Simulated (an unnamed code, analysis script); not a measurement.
# Does LaRu₃Si₂ want to be a ferromagnet?

LaRu₃Si₂ (space group P6₃/m, No. 176); a = 5.676 Å and c = 7.120 Å. The total spin moment was held at a series of values (the cell holds 12 atoms), computed with PBEsol in the unnamed code (a plane-wave cutoff of 420 eV and 8 × 8 × 6 k-points). The second plot shows the slope dE/dM, which is the magnetic field needed to hold each moment (1 meV/μB is 17.3 T). Energies count from the state without a moment.

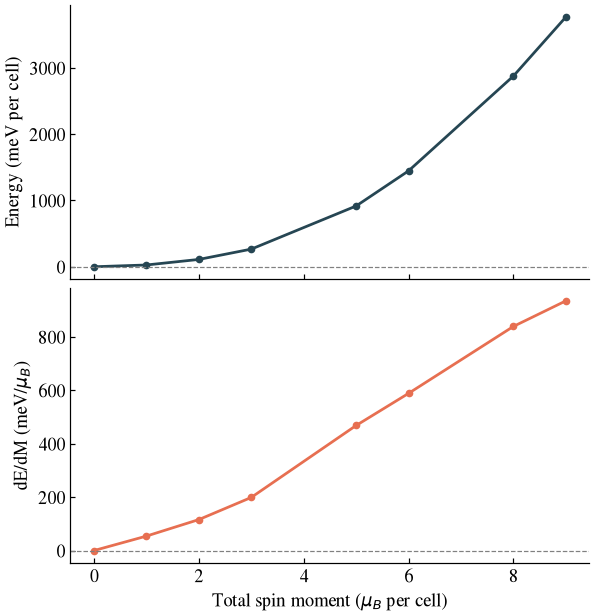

The energy is lowest without a moment, so the crystal doesn't turn ferromagnetic by itself at this level. A moment of 1.00 μB per cell costs 27 meV and takes a field of about 930 T to hold. Only uniform moments are compared here; antiferromagnetic orders would need separate runs.

Wall times in the study that this comes from, which may hold more runs than are used here (unnamed code, LaSi2Ru3, 12 atoms, k-mesh 8×8×6, cutoff 420 eV), all on 2 threads of Arm Neoverse V1, shared host:

| run | level | runs | wall time |
| --- | --- | --- | --- |
| SCF | PBEsol, spin-polarised | 12 | 75 s to 6.7 min each |
| SCF | PBEsol | 2 | 44 to 45 s each |
| SCF (stopped at its time limit) | PBEsol, spin-polarised | 2 | 6.9 min each |
